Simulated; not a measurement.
# Charge state +2 of V_O (site 1) in HfO2 (P2_1/c), part 2 of 2

Aim: the structure, spin and electronic states of V_O (site 1) in HfO2 (P2_1/c) with charge +2. The model is a cell of 24 host atoms with 1 O taken out.

Plane-wave PAW DFT, r2SCAN; relaxation and single points of a defect supercell at fixed charge in a uniform background.

So far: The structure; Geometry, r2SCAN.

## (3) Levels and charges at this geometry

Level of this step: plane-wave PAW DFT, r2SCAN; single point of a charged defect supercell on the structure relaxed with r2SCAN; PAW set soft_1.

Defect states can disperse in a cell of this size, so the energy is taken again at a 2×2×2 shifted mesh, on the relaxed structure. This run also reports how far each state near the gap is spread.

The sampling is now a 2×2×2 shifted mesh.

Contents of qp2.point/input.yaml:

```yaml
crystal:
  checkpoint: "../qp2.relax.run"
  host: checkpoint
total_charge: 2
basis:
  ecutwfc: 500
  xc_grid: 2
hamiltonian:
  xc: r2scan
  pseudopotentials: { kind: paw, paw: { folder: soft_1 } }
kpoints:
  mp_grid: { grid: [2, 2, 2], shift: [0.5, 0.5, 0.5] }
scf:
  occupations: { method: fermi_dirac, width: 0.01 }
  max_iter: 100
output:
  forces: true
  eigenvalues: true
  charged_corrections:
    epsilon: [[5.04, 0.0, 0.14], [0.0, 5.07, 0.0], [0.14, 0.0, 4.75]]
    static_epsilon: [[20.65, 0.0, 1.35], [0.0, 18.84, 0.0], [1.35, 0.0, 15.26]]
    defect_position: [0.529578, 0.626159, 0.303898]
  eigenstates: { localisation: true }
  populations: true
  band_densities: [{ bands: [v1, v1] }, { bands: [c1, c1] }]
  write_density: true
  write_potential: true
  volumetric_format: npy
checkpoint:
  read: "../qp2.relax.run"
  write: "../qp2.point.run"
  compress: false
  write_wavefunctions: false
  write_every: 100000
```

The run is started by

```sh
$ dft run input.yaml --threads 4 --pin off --max-ram 7536MiB --backend cpu --events-out ev --progress --plain --runs-dir out
```

Numbers of over 12 decimals in the logs are rounded to 6 here.

Output:

```text
[...]
crystal.checkpoint: the structure is that of <dir>, a `relax` run, at its step 6: its result, under r2scan at a charge of 2 e; 23 atoms read, 0 with a starting moment; crystal.structure_sha256 for this input is
[...]
Crystal: 23 atoms, lattice volume = 276.914 Å³
Basis set: ecut = 500 eV, 7031 PW (Γ), exchange–correlation on 120×100×108 points (8 copies of the dense FFT grid, shifted against one another)
Bands: 178, of which v1, the nominal top of the filled ones, is band 148 counted from 1 (147 counted from 0)
Symmetry: 1 space group operations
[...]
k-points: 4 of 8 (time reversal used)
[...]
Stability of the state it starts from, as read at its close in the unpolarized treatment: not read negative (Ritz values of 1 − χ₀K, real part plus size of imaginary part, from 0.98 to 1.2, by its mixing steps under no symmetry)
[...]
SCF iter   8: F=-134475.349299 eV  HF=-134475.349299 eV  |F-HF|=8.73e-11  |Δ(HF+E_count)|=   1.44e-8  Δρ=3.23e-6  dr2=2.30e-8  dr2_τ=2.02e-9  ethr=3.38e-11  ⟨swp⟩=8.0  Hψ=5584  notcnv=0
SCF 1 converged in 8 iterations: F = -134475.349299 eV  dr2 = 2.30e-8
[...]
SCF converged after 8 iterations
Free energy (F): -134475.349299 eV
[...]
Internal energy: -134475.349299 eV  (E = F + TS)
E sigma→0 (E₀):  -134475.349299 eV
Fermi energy:    14.050512 eV
[...]
--- Forces (eV/Å), atoms counted from 1 ---
  atom   1  Hf    -0.12618452    -0.03204142     0.01606353
  atom   2  Hf     0.04331285    -0.01419583    -0.05612688
  [... 1 atom left out ...]
  atom   4  Hf     0.13242815    -0.10566684     0.16799042
  [... 1 atom left out ...]
  atom   6  Hf     0.17874445    -0.01799071     0.01070289
  atom   7  Hf    -0.09947455    -0.10641300    -0.21146006
  [... 2 atoms left out ...]
  atom  10  O     -0.18784394     0.04731900    -0.03407346
  [... 4 atoms left out ...]
  atom  15  O      0.08043604     0.03830770     0.04312955
  [... 1 atom left out ...]
  atom  17  O      0.06111703     0.02663431     0.10588260
  atom  18  O     -0.02180902    -0.08686995     0.21384152
  [... 1 atom left out ...]
  atom  20  O     -0.00863646    -0.02712880    -0.21198886
  atom  21  O      0.04468114     0.05327110    -0.22338932
  atom  22  O     -0.02040915     0.10474701     0.05398183
  [... 1 atom left out ...]
  max |Σ_I F_I| component: 3.30e-3 eV/Å
[...]
F Makov-Payne    = n/a  (the rows are of the electrons' constant alone; dft place-levels tells what screens the charge)
[...]
--- Band table (eV) ---
[...]
[... further k-points left out ...]
--- Löwdin populations: 23 sites ---
  site symbol       q [e]
     0     Hf     24.3594
     1     Hf     24.4087
  [... 1 atom left out ...]
     3     Hf     24.4349
  [... 1 atom left out ...]
     5     Hf     24.4157
     6     Hf     24.4248
  [... 2 atoms left out ...]
     9      O      6.6946
  [... 4 atoms left out ...]
    14      O      6.6867
  [... 1 atom left out ...]
    16      O      6.6553
    17      O      6.6627
  [... 1 atom left out ...]
    19      O      6.6535
    20      O      6.6459
    21      O      6.6661
  [... 1 atom left out ...]
  spilling = 0.002552 (of n_electrons = 296.000000)
--- Band densities, each state counted as filled ---
  window                                       electrons  max residual (eV)  cut levels
  bands: [v1, v1]                               2.000000             1.3e-9           0
  bands: [c1, c1]                               2.000000             2.2e-4           0
```

Wall time 20 s (4 threads of Arm Neoverse V2, shared host); peak memory 1.5 GiB.

The column dr2 measures how far the density is from self-consistency, as an energy; F and HF (Harris–Foulkes) agree once it is small.

Under r2SCAN at a 2×2×2 shifted mesh the largest force component on this structure is 0.24 eV/Å, so it isn't at rest in these settings.

States next to the filling edge at the first k-point, on the run's own zero (eigenstates.tsv). The participation number counts the atoms that a state is spread over, of 23; bands count from 0.

| spin | band | energy (eV) | occupation | participation | largest share on | share |
| --- | --- | --- | --- | --- | --- | --- |
| both | 142 | 11.502 | 2.00 | 13.3 | O23 | 0.13 |
| both | 143 | 11.552 | 2.00 | 13.4 | O14 | 0.11 |
| both | 144 | 11.636 | 2.00 | 13.0 | O19 | 0.12 |
| both | 145 | 11.773 | 2.00 | 11.0 | O9 | 0.15 |
| both | 146 | 11.887 | 2.00 | 8.6 | O23 | 0.21 |
| both | 147 | 12.136 | 2.00 | 8.1 | O23 | 0.17 |
| both | 148 | 15.956 | 0.00 | 8.9 | Hf7 | 0.22 |
| both | 149 | 17.193 | 0.00 | 12.5 | Hf1 | 0.17 |
| both | 150 | 17.361 | 0.00 | 15.1 | Hf7 | 0.13 |
| both | 151 | 17.561 | 0.00 | 12.4 | Hf7 | 0.19 |
| both | 152 | 17.682 | 0.00 | 14.4 | Hf1 | 0.16 |

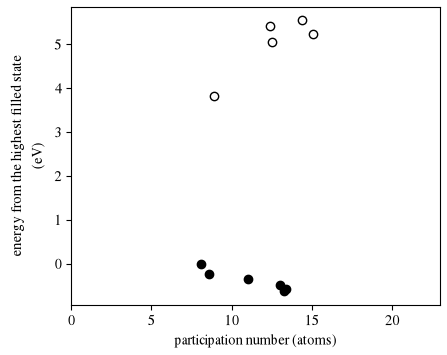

States next to the filling edge at the first k-point: energy against spread. Filled marks are occupied, open marks empty.

Under r2SCAN at the first k-point of a 2×2×2 shifted mesh, the highest filled state is spread over 8 of 23 atoms, and the lowest empty one, 3.82 eV above it, is spread over 9 of 23 atoms.

Löwdin populations of the atoms near the centre, and their excess over far atoms of the same element, which can also hold differences between inequivalent host sites (the log counts sites from 0):

| atom | distance from the centre (Å) | electrons | excess |
| --- | --- | --- | --- |
| O10 | 2.17 | 6.695 | 0.038 |
| Hf7 | 2.18 | 24.425 | 0.030 |
| Hf6 | 2.20 | 24.416 | 0.020 |
| Hf4 | 2.31 | 24.435 | 0.040 |
| O22 | 2.48 | 6.666 | 0.009 |
| O20 | 2.67 | 6.654 | -0.003 |
| O17 | 2.70 | 6.655 | -0.001 |
| O18 | 2.74 | 6.663 | 0.006 |

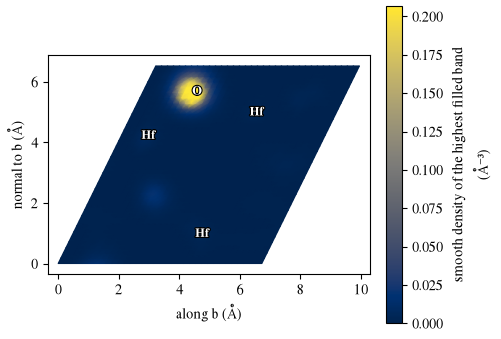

Smooth density of the highest filled band in the bc plane at fractional x = 0.530, through the centre, with atoms of Hf and O within 0.45 Å of it.

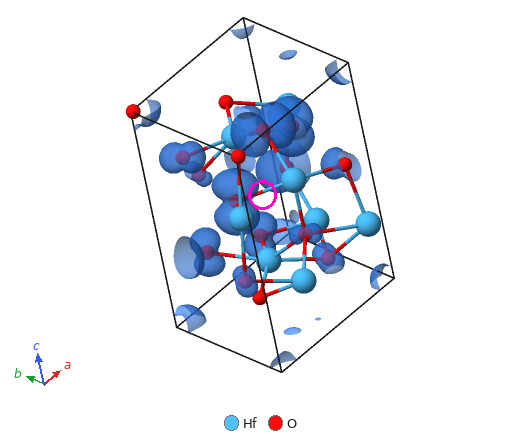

Surface of smooth density of the highest filled band = 0.021 Å⁻³, which holds about 70 % of the integral of its size. A ring marks the centre wherever it is empty. Bonds to atoms that aren't drawn are left out.

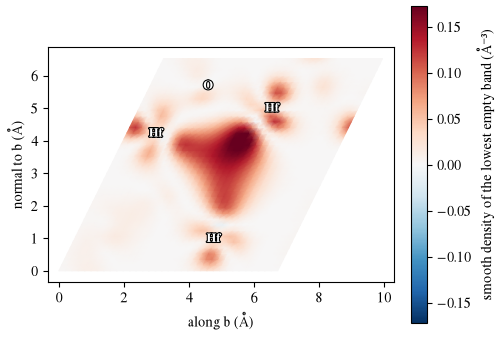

Smooth density of the lowest empty band in the bc plane at fractional x = 0.530, through the centre, with atoms of Hf and O within 0.45 Å of it.

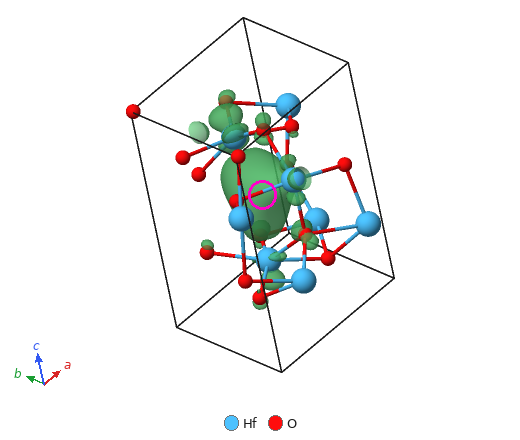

Surface of smooth density of the lowest empty band = 0.046 Å⁻³, which holds about 50 % of the integral of its size. A ring marks the centre wherever it is empty. Bonds to atoms that aren't drawn are left out.

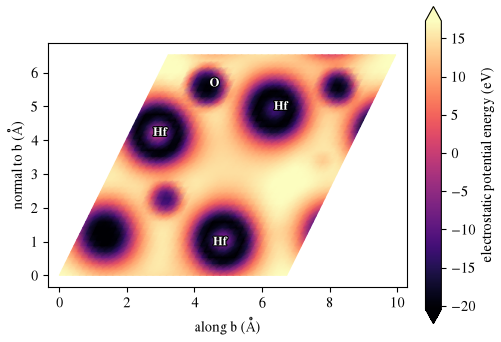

Electrostatic potential energy in the bc plane at fractional x = 0.530, through the centre, with atoms of Hf and O within 0.45 Å of it. With pseudopotentials it is smooth inside the atoms' cores, unlike the true potential.

From the caveats of place-levels on the r2SCAN run of this state at a 2×2×2 shifted mesh, each cut to its opening words:

- charge +2: it parts from the run at its places by a charge that spreads by about 1.2 Å along one vector (1.1 Å or more is wide), by its potential at epsilon [[5.04, 0, [...]
- charge +2: its alignment with the host at atomic sites is doubtful: the mean over the far sites moves by +0.0739 eV from their farther parts to their nearer, more than [...]
- charge +2: the far atoms show a dipole or second moment of the defect's charge, for which the correction takes or leaves out 0.523 eV: further moments aren't read, and [...]
- charge +2: its displacements don't fall off away from the defect: farther atoms stand 0.062 Å off the host's places

## (4) Outcome

```
charge                                                                 : +2
total moment                                                           : none, the run has no spin polarisation
energy gained in the first finished relaxation of this state as set up : 2.49 eV, from the randomly displaced start
largest displacement from the ideal sites                              : 0.37 Å
atoms nearest to the centre                                            : O 2.17, Hf 2.18, Hf 2.20, Hf 2.31, O 2.48, O 2.67, O 2.70 Å
highest filled state at the first k-point                              : spread over 8 of 23 atoms
lowest empty state at the first k-point                                : 3.82 eV above it, spread over 9 of 23 atoms
```

In words: At charge +2 the cell relaxes by 2.49 eV from its start (a figure that depends in part on that start) in its first finished relaxation; after the last one (r2SCAN) atoms stand up to 0.37 Å from the ideal sites; at the first k-point the highest filled state is spread over 8 of 23 atoms and the lowest empty one lies 3.82 eV above it. place-levels (r2SCAN) holds charge +2 at 0 μB, and puts (+2/+1) at 2.71 eV above the valence top, with a gap of 4.66 eV. The energy fell by 2.495 eV from the randomly displaced start; against the sites as typed, O10 ends farthest off, by 0.37 Å, once the mean shift is taken out. Against a neutral run at the same places, place-levels reads the difference in charge as wide (1.18 Å where it is widest against the cell, wide from 1.09 Å); the carrier so read can be that of either run. Keep in mind: the images are only 6.7 Å apart; r2SCAN makes the gap too small and tends to spread out bound carriers; spin–orbit coupling, which can matter with heavy atoms, is left out; force components of up to 0.24 eV/Å remain in a run at the final settings.

[Logs are printed without paths, hosts, clocks, repeated set-up lines and the standing remarks that a program may print on its own settings, such as how far it seeks lower states.]

[Hosts, paths, dates, database ids (printed as entryN), source tags and the programs' standing remarks are cut or masked in the printed files.]

[A defect's name tells the site on which it was built; relaxed atoms can leave that site.]

[For some hosts the program warned that the k-mesh of the response run may be too coarse for force constants and the static dielectric constant; such warnings are not shown here.]
